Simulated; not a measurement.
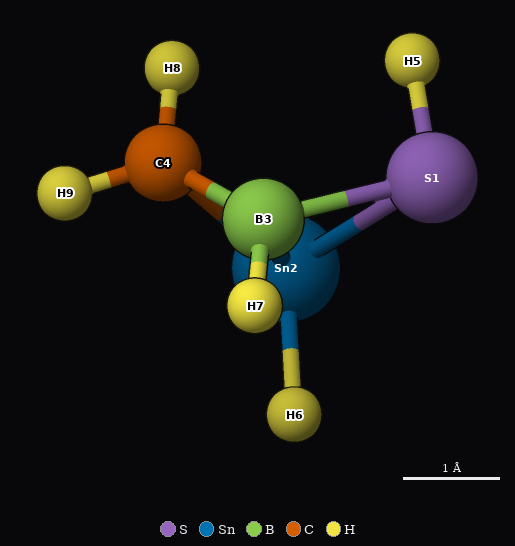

The structure as given in the input (ball-and-stick view, seen on its broad side; atoms are numbered from 1 in the order of the input). Sticks mark near contacts.

**Run report: CH5BSSn, single-point calculation**

The run: single-point calculation of CH5BSSn. Method and program: RKS r2SCAN-D4/def2-TZVPP.

The geometry comes from this level: PBE0-D4/def2-TZVP. Figures and captions count atoms from 1; the log counts them from 0 in places.

### Output
```
Functional definition: r2SCAN
  name "r2SCAN"
  cite "Furness, Kaplan, Ning, Perdew & Sun, J. Phys. Chem. Lett. 11, 8208 (2020) doi:10.1021/acs.jpclett.0c02405"
  cite "Furness, Kaplan, Ning, Perdew & Sun, J. Phys. Chem. Lett. 11, 9248 (2020) doi:10.1021/acs.jpclett.0c03077"
  parent r2scan
  parameter k0 = 0.174
  parameter k1 = 0.065
  parameter a1 = 4.9479
  exchange = r2scan_x(k0 = k0, k1 = k1, a1 = a1)
  correlation = r2scan_c
1316 factors; their error is unknown
mean field evaluation 1: about -18450.8195 eV, gradient 7.0e1 eV
mean field evaluation 2: about -18358.0332 eV, gradient 1.6e2 eV
mean field evaluation 4: about -18462.7737 eV, gradient 1.8e1 eV
mean field evaluation 8: about -18463.6499 eV, gradient 1.1e-1 eV
mean field evaluation 16: about -18463.6351 eV, gradient 8.7e-3 eV
mean field -18463.63510923 eV, -678.5260751628 hartree, gradient 3.1e-5 eV, S^2 0.000000; 0 other end points of the search recorded, 0 dependent functions left out
the calculation of the forces begins
reference -18463.63512348 eV, -678.5260756866 hartree; 27, 27 occupied and 197, 197 virtual orbitals, 1316 factors
Total energy: -18463.69054901 eV, -678.5281125370 hartree
Atom 0 at    -0.964577     0.385411     1.556616 Å, force    -0.076650     0.012161     0.060663 eV/Å
Atom 1 at    -1.385852    -0.526941    -0.996895 Å, force    -0.030330    -0.004854     0.005147 eV/Å
Atom 2 at     0.463301     0.631547     0.362516 Å, force     0.075321     0.077464    -0.041739 eV/Å
Atom 3 at     0.900346    -0.569179    -0.394384 Å, force     0.041286    -0.041343    -0.026292 eV/Å
Atom 4 at    -0.726944    -0.893186     1.901157 Å, force    -0.000870    -0.020474     0.001153 eV/Å
Atom 5 at    -1.408427     1.190903    -1.423810 Å, force     0.000734     0.000706    -0.010434 eV/Å
Atom 6 at     0.703351     1.775059     0.137403 Å, force    -0.011519    -0.033136     0.013775 eV/Å
Atom 7 at     0.886650    -1.565592     0.043660 Å, force     0.004167     0.018259    -0.012547 eV/Å
Atom 8 at     1.620651    -0.474221    -1.203364 Å, force    -0.002138    -0.008782     0.010274 eV/Å
Dipole moment:    -0.009973    -0.325742     0.062011 e Å
```

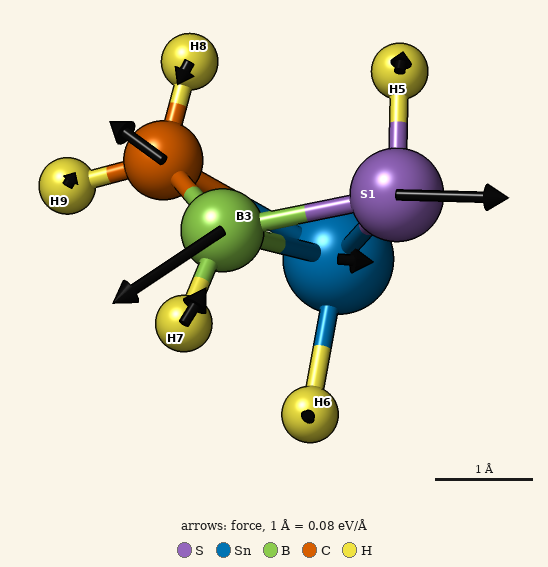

Forces on the atoms as black arrows (ball-and-stick view, seen at a tilt; atoms are numbered from 1 in the order of the input). The largest act on B3 (0.12 eV/Å); S1 (0.10 eV/Å); C4 (0.06 eV/Å); H7 (0.04 eV/Å). The geometry is not a stationary point of this energy.

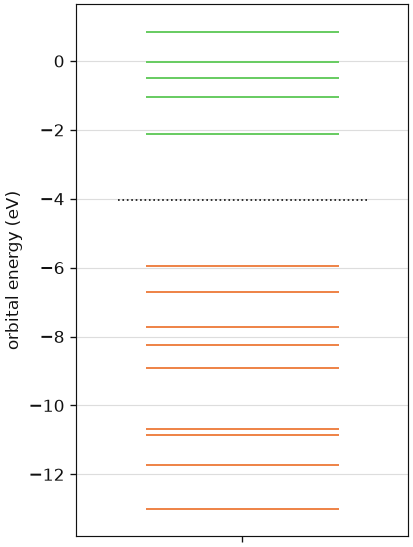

Orbital energies near the frontier; the dotted line parts filled from empty levels, and levels within 0.02 eV of each other stand side by side. Highest filled −5.95 eV, lowest empty −2.13 eV, 3.82 eV apart.

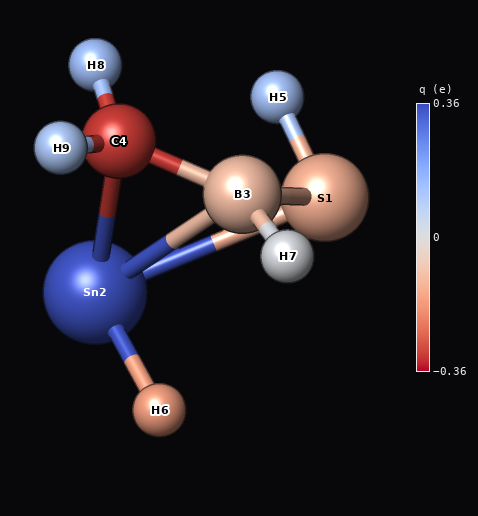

Mulliken charges, as the colour of each atom (ball-and-stick view, seen at a tilt; atoms are numbered from 1 in the order of the input; Mulliken charges depend strongly on the basis). By element: S −0.13, Sn +0.34, B −0.10, C −0.31 and H −0.16 to +0.13 e.

The run was set up as follows.

### Input
```yaml
crystal:
  periodic: [false, false, false]
  atoms:
    - {symbol: S, position_ang: [-0.964577, 0.385411, 1.556616]}
    - {symbol: Sn, position_ang: [-1.385852, -0.526941, -0.996895]}
    - {symbol: B, position_ang: [0.463301, 0.631547, 0.362516]}
    - {symbol: C, position_ang: [0.900346, -0.569179, -0.394384]}
    - {symbol: H, position_ang: [-0.726944, -0.893186, 1.901157]}
    - {symbol: H, position_ang: [-1.408427, 1.190903, -1.423810]}
    - {symbol: H, position_ang: [0.703351, 1.775059, 0.137403]}
    - {symbol: H, position_ang: [0.886650, -1.565592, 0.043660]}
    - {symbol: H, position_ang: [1.620651, -0.474221, -1.203364]}
basis:
  gaussian: {orbitals: def2-TZVPP}
hamiltonian: {xc: r2scan, dispersion: d4}
output: {forces: true, orbitals: {seedname: orbitals}}
```

Launched with:
```bash
dft run in.yaml --threads 4 --pin off --events-out ev --progress --plain --max-ram 10444MiB
```

### Results in brief

- outcome: converged
- total energy: −18463.6905 eV
- mean-field energy: −18463.6351 eV
- dispersion energy: −0.0554 eV
- SCF solution under orbital rotations: stable
- HOMO: −5.95 eV
- LUMO: −2.13 eV
- largest force (length of the vector): 0.116 eV/Å
- dipole moment: 1.59 D
- hardware: 4 threads of Arm Neoverse V1, 23 GiB of memory available, shared host
- wall time: 5.5 s (CPU time 20 s)
- peak memory: 0.32 GiB
